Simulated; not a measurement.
ScTi$_{2}$Al$_{12}$: geometry relaxation (part 1 of 2)

ScTi$_{2}$Al$_{12}$ (defect cell, 15 atoms in the cell), computed with DFT PBE, scalar-relativistic, plane waves, PAW, no spin polarisation.

The structure derives from a Materials Project entry. It belongs to a series of runs on one base structure; here: Sc on a Ti site beside a Ti vacancy, charge +0, atoms relaxed. Figures and captions count atoms from 1; the log counts them from 0 in places.

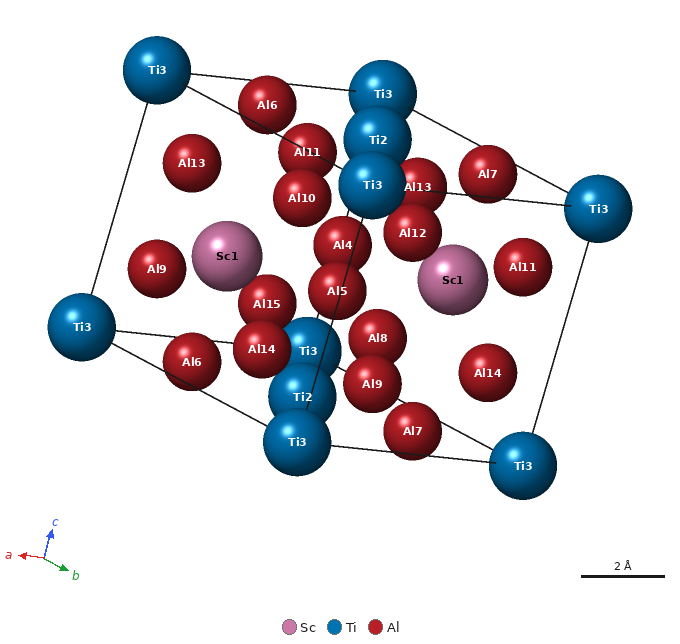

Fig. 1: The starting structure (spheres-only view of the cell of the calculation, seen at an oblique angle; atoms are numbered from 1 in the order of the input). An atom can appear more than once, as a periodic image.

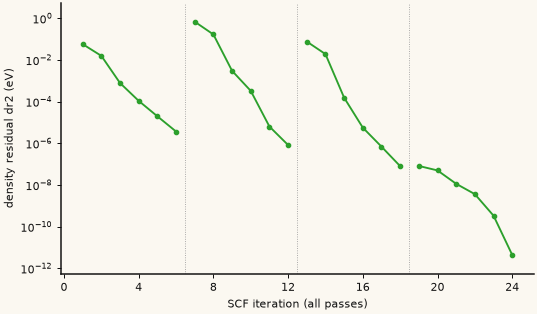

Fig. 2: Convergence of the self-consistent field: density residual dr2 against the SCF iteration. The dotted lines part the SCF passes of the relaxation: geometry steps, rejected trials and re-solves on a re-selected basis. The passes take 6, 6, 6 and 6 iterations.

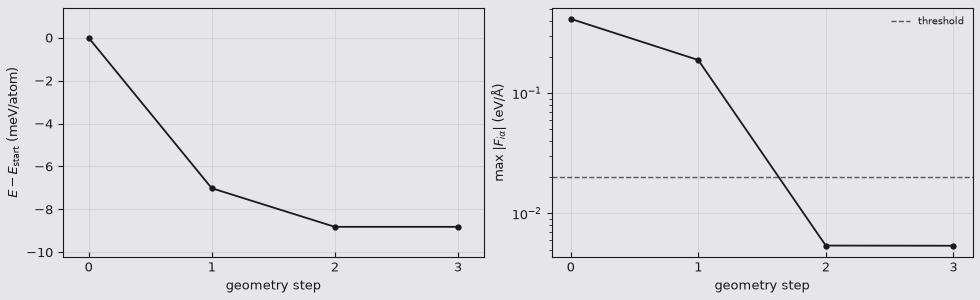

Fig. 3: Progress of the relaxation, step by step (the first geometry is step 0 here and step 1 in the log).

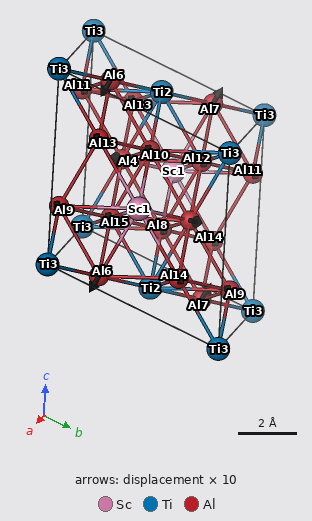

Fig. 4: The starting structure with the displacements as black arrows, magnified 10 times (ball-and-stick view of the cell of the calculation, seen slightly off an axis). The energy falls by 8.8 meV per atom in 3 geometry steps. Largest force component: 0.42 eV/Å at the start, 0.0054 eV/Å at the end. The largest moves, 0.070 Å, are those of Al4, Al5, Al6 and Al7. Sc and Ti stay in place. The cell doesn't change. Among the contacts that change: Sc1–Al4 2.814 → 2.884 Å, Al4–Al12 2.814 → 2.873 Å, Al4–Al10 2.814 → 2.757 Å, Sc1–Al10 2.814 → 2.838 Å. (Atoms are counted from 1 in the order of the input.)

The input that produced these results follows, with the program's output.

Input file
```yaml
crystal:
  lattice:
    - [-3.9797267086, 3.9797267086, 3.9797267086]
    - [3.9797267086, -3.9797267086, 3.9797267086]
    - [3.9797267086, 3.9797267086, -3.9797267086]
  atoms:
    - { symbol: Sc, position: [0.0, 0.5, 0.5] }
    - { symbol: Ti, position: [0.5, 0.5, 0.0] }
    - { symbol: Ti, position: [0.0, 0.0, 0.0] }
    - { symbol: Al, position: [0.25, 0.25, 0.5] }
    - { symbol: Al, position: [0.75, 0.75, 0.5] }
    - { symbol: Al, position: [0.75, 0.25, 0.0] }
    - { symbol: Al, position: [0.25, 0.75, 0.0] }
    - { symbol: Al, position: [0.25, 0.5, 0.25] }
    - { symbol: Al, position: [0.75, 0.0, 0.25] }
    - { symbol: Al, position: [0.75, 0.5, 0.75] }
    - { symbol: Al, position: [0.25, 0.0, 0.75] }
    - { symbol: Al, position: [0.5, 0.75, 0.75] }
    - { symbol: Al, position: [0.0, 0.25, 0.75] }
    - { symbol: Al, position: [0.0, 0.75, 0.25] }
    - { symbol: Al, position: [0.5, 0.25, 0.25] }
basis:
  ecutwfc: 420
  xc_grid: 2
kpoints:
  mp_grid: { grid: [4, 4, 4], shift: [0.5, 0.5, 0.5] }
hamiltonian:
  xc: pbe
scf:
  occupations: { method: gaussian, width: 0.1 }
output:
  forces: true
  stress: false
  eigenvalues: true
relax:
  adjacent_minimum: "off"
  f_tol: 0.02
  max_steps: 60
```

Launched with:
```bash
dft run input.yaml --threads 4 --pin off --max-ram 10240MiB --backend cpu --events-out ev --progress --plain --runs-dir out
```

Log
```
Engine: dft, aarch64-unknown-linux-gnu
Pseudopotentials: kind: paw
Pseudopotential: Sc, paw, valence charge 11, recommended cutoff 420 eV (normal), Sc.paw
Pseudopotential: Ti, paw, valence charge 12, recommended cutoff 420 eV (normal), Ti.paw
Pseudopotential: Al, paw, valence charge 3, recommended cutoff 420 eV (normal), Al.paw
Functional definition: PBE
  parameter kappa = 0.804
  parameter beta = 0.06672455060314922
  exchange = pbe_x(kappa = kappa, mu = beta*pi^2/3)
  correlation = pbe_c(beta = beta)
Crystal: 15 atoms, lattice volume = 252.127 Å³
Basis set: ecut = 420 eV, 4921 PW (Γ), exchange–correlation on 96×96×96 points (8 copies of the dense FFT grid, shifted against one another)
Bands: 51, of which v1, the nominal top of the filled ones, is band 36 counted from 1 (35 counted from 0)
Symmetry: 16 space group operations
Space group: I4/mmm (ITA 139), of the structure as read, at distance tolerance 6.3e-5 Å
k-points: 11 of 64
Non-local potential: Sc, projectors of the file, l = 0: 3, l = 1: 2, l = 2: 3, l = 3: 1
Non-local potential: Ti, projectors of the file, l = 0: 3, l = 1: 2, l = 2: 3, l = 3: 1
Non-local potential: Al, projectors of the file, l = 0: 2, l = 1: 2, l = 2: 1
PAW form: soft (Blöchl's): semilocal exchange-correlation on the pseudo side does not see the compensation charge
PAW one-centre angular grid: Sc, 590 points (default); XC on 64 Gauss nodes
PAW one-centre angular grid: Ti, 590 points (default); XC on 64 Gauss nodes
PAW one-centre angular grid: Al, 110 points (default); XC on 64 Gauss nodes
Initial density: superposition of atomic densities (neutral atoms: chi_scale 0, normalization atom), corrected by the library's trained network
Initial wavefunctions: pseudopotential atomic-orbital guess
Functional: x = pbe(κ = 0.804, μ = 0.2195149727645171), c = pbe(β = 0.06672455060314922)
SCF iter   1: F=—  HF=-13589.974649 eV  |F-HF|=—  |Δ(HF+E_count)|=         —  Δρ=3.00e-3  dr2=5.81e-2  ethr=1.77e-3  ⟨swp⟩=9.9  Hψ=2982  notcnv=0
preconditioner: auto → Kerker (q_TF=auto, 2.209 Å⁻¹)  [metal: Δε(μ)=0.023 eV  Ē_g=5.633 eV  σ=0.100 eV  W_gap=0.13  n_scr=42 (ndim 8)  ℏωp=16.0 eV  f_vac=0.000  D(μ)=4.84/eV (n_scr^D=18)]
SCF iter   2: F=—  HF=-13589.972304 eV  |F-HF|=—  |Δ(HF+E_count)|=   2.34e-3  Δρ=1.63e-3  dr2=1.59e-2  ethr=8.18e-5  ⟨swp⟩=1.0  Hψ=649  notcnv=0
SCF iter   3: F=—  HF=-13589.971047 eV  |F-HF|=—  |Δ(HF+E_count)|=   1.26e-3  Δρ=3.97e-4  dr2=7.90e-4  ethr=2.25e-5  ⟨swp⟩=2.1  Hψ=635  notcnv=0
SCF iter   4: F=—  HF=-13589.971474 eV  |F-HF|=—  |Δ(HF+E_count)|=   4.27e-4  Δρ=1.44e-4  dr2=1.10e-4  ethr=1.11e-6  ⟨swp⟩=2.1  Hψ=657  notcnv=0
SCF iter   5: F=—  HF=-13589.971544 eV  |F-HF|=—  |Δ(HF+E_count)|=   7.01e-5  Δρ=4.72e-5  dr2=2.00e-5  ethr=1.55e-7  ⟨swp⟩=2.0  Hψ=700  notcnv=0
SCF iter   6: F=-13589.971556 eV  HF=-13589.971555 eV  |F-HF|=6.22e-7  |Δ(HF+E_count)|=   1.18e-5  Δρ=1.97e-5  dr2=3.72e-6  ethr=1.41e-8  ⟨swp⟩=11.1  Hψ=2516  notcnv=0
SCF 1 converged in 6 iterations: F = -13589.971556 eV  dr2 = 3.72e-6
  greatest PAW one-centre occupation: 0.999 electrons in one spin orbital (limit 2), on the Ti atom at site 2 (counted from 0), in its partial waves of l = 0
relax step   1: F+E_penalty+E_count = -13589.97155602 eV  Δ(F+E_penalty+E_count) = +0.000e0 eV  max|allowed force component| = 4.163e-1 eV/Å  Δτ_max = 0.0000 Å  (6 SCF iters, dr2 threshold 1.00e-5 eV, accepted)
Initial density: handed on by an earlier stage of this run
Initial wavefunctions: those handed on with the density
iter 1 solved again at ethr=9.83e-4 eV; its pass at ethr=3.10e-3 eV (dr2=6.98e-1 eV) is discarded
SCF iter   1: F=—  HF=-13590.170180 eV  |F-HF|=—  |Δ(HF+E_count)|=         —  Δρ=7.80e-3  dr2=6.94e-1  ethr=9.83e-4  ⟨swp⟩=1.2  Hψ=1959  notcnv=0  defer=89
preconditioner: auto → Kerker (q_TF=auto, 2.209 Å⁻¹)  [metal: Δε(μ)=0.044 eV  Ē_g=5.640 eV  σ=0.100 eV  W_gap=0.25  n_scr=42 (ndim 8)  ℏωp=16.0 eV  f_vac=0.000  D(μ)=3.85/eV (n_scr^D=18)]
SCF iter   2: F=—  HF=-13590.100194 eV  |F-HF|=—  |Δ(HF+E_count)|=   7.00e-2  Δρ=3.68e-3  dr2=1.69e-1  ethr=9.77e-4  ⟨swp⟩=2.0  Hψ=553  notcnv=0  defer=89
SCF iter   3: F=—  HF=-13590.077094 eV  |F-HF|=—  |Δ(HF+E_count)|=   2.31e-2  Δρ=7.45e-4  dr2=3.04e-3  ethr=2.38e-4  ⟨swp⟩=2.0  Hψ=613  notcnv=0  defer=89
SCF iter   4: F=—  HF=-13590.076779 eV  |F-HF|=—  |Δ(HF+E_count)|=   3.15e-4  Δρ=1.91e-4  dr2=3.32e-4  ethr=4.28e-6  ⟨swp⟩=2.0  Hψ=780  notcnv=0  defer=91
iter 5 did not close the SCF: its close was put off for the readings that it lacked (scf_convergence_deferred on its scf_iter line)
SCF iter   5: F=-13590.076736 eV  HF=-13590.076738 eV  |F-HF|=2.76e-6  |Δ(HF+E_count)|=   4.10e-5  Δρ=3.22e-5  dr2=6.44e-6  ethr=4.67e-7  ⟨swp⟩=2.2  Hψ=644  notcnv=0  defer=91
SCF iter   6: F=-13590.076737 eV  HF=-13590.076737 eV  |F-HF|=1.36e-7  |Δ(HF+E_count)|=   9.58e-7  Δρ=1.20e-5  dr2=8.36e-7  ethr=9.07e-9  ⟨swp⟩=10.9  Hψ=2760  notcnv=0
SCF 2 converged in 6 iterations: F = -13590.076737 eV  dr2 = 8.36e-7
relax step   2: F+E_penalty+E_count = -13590.07673718 eV  Δ(F+E_penalty+E_count) = -1.052e-1 eV  max|allowed force component| = 1.893e-1 eV/Å  Δτ_max = 0.0974 Å  (6 SCF iters, dr2 threshold 1.08e-5 eV, accepted)
SCF iter   1: F=—  HF=-13590.112783 eV  |F-HF|=—  |Δ(HF+E_count)|=         —  Δρ=2.62e-3  dr2=7.73e-2  ethr=8.88e-4  ⟨swp⟩=2.1  Hψ=984  notcnv=0  defer=92
preconditioner: auto → Kerker (q_TF=auto, 2.209 Å⁻¹)  [metal: Δε(μ)=0.031 eV  Ē_g=5.612 eV  σ=0.100 eV  W_gap=0.17  n_scr=42 (ndim 8)  ℏωp=16.0 eV  f_vac=0.000  D(μ)=5.08/eV (n_scr^D=18)]
SCF iter   2: F=—  HF=-13590.106109 eV  |F-HF|=—  |Δ(HF+E_count)|=   6.67e-3  Δρ=1.26e-3  dr2=1.93e-2  ethr=1.09e-4  ⟨swp⟩=1.0  Hψ=649  notcnv=0  defer=92
SCF iter   3: F=—  HF=-13590.103621 eV  |F-HF|=—  |Δ(HF+E_count)|=   2.49e-3  Δρ=1.62e-4  dr2=1.56e-4  ethr=2.72e-5  ⟨swp⟩=2.1  Hψ=585  notcnv=0  defer=92
SCF iter   4: F=—  HF=-13590.103742 eV  |F-HF|=—  |Δ(HF+E_count)|=   1.21e-4  Δρ=3.91e-5  dr2=5.71e-6  ethr=2.20e-7  ⟨swp⟩=2.1  Hψ=708  notcnv=0  defer=92
iter 5 did not close the SCF: its close was put off for the readings that it lacked (scf_convergence_deferred on its scf_iter line)
SCF iter   5: F=-13590.103740 eV  HF=-13590.103741 eV  |F-HF|=2.47e-7  |Δ(HF+E_count)|=   9.89e-7  Δρ=1.05e-5  dr2=6.99e-7  ethr=8.04e-9  ⟨swp⟩=2.3  Hψ=754  notcnv=0  defer=92
SCF iter   6: F=-13590.103741 eV  HF=-13590.103741 eV  |F-HF|=1.68e-8  |Δ(HF+E_count)|=   5.36e-8  Δρ=3.59e-6  dr2=8.09e-8  ethr=9.85e-10  ⟨swp⟩=9.6  Hψ=2540  notcnv=0
SCF 3 converged in 6 iterations: F = -13590.103741 eV  dr2 = 8.09e-8
relax step   3: F+E_penalty+E_count = -13590.10374065 eV  Δ(F+E_penalty+E_count) = -2.700e-2 eV  max|allowed force component| = 5.409e-3 eV/Å  Δτ_max = 0.0271 Å  (6 SCF iters, dr2 threshold 2.24e-6 eV, accepted)
iter 1 solved again at ethr=1.15e-10 eV; its pass at ethr=3.10e-3 eV (dr2=8.14e-8 eV) is discarded
```

Cost: the PBE relaxation behind this (15 atoms in its input) took 10 s of wall time on 4 threads of Arm Neoverse V1, with a peak memory of 0.76 GiB. The host was shared, so the time is rough. The program was a development build.
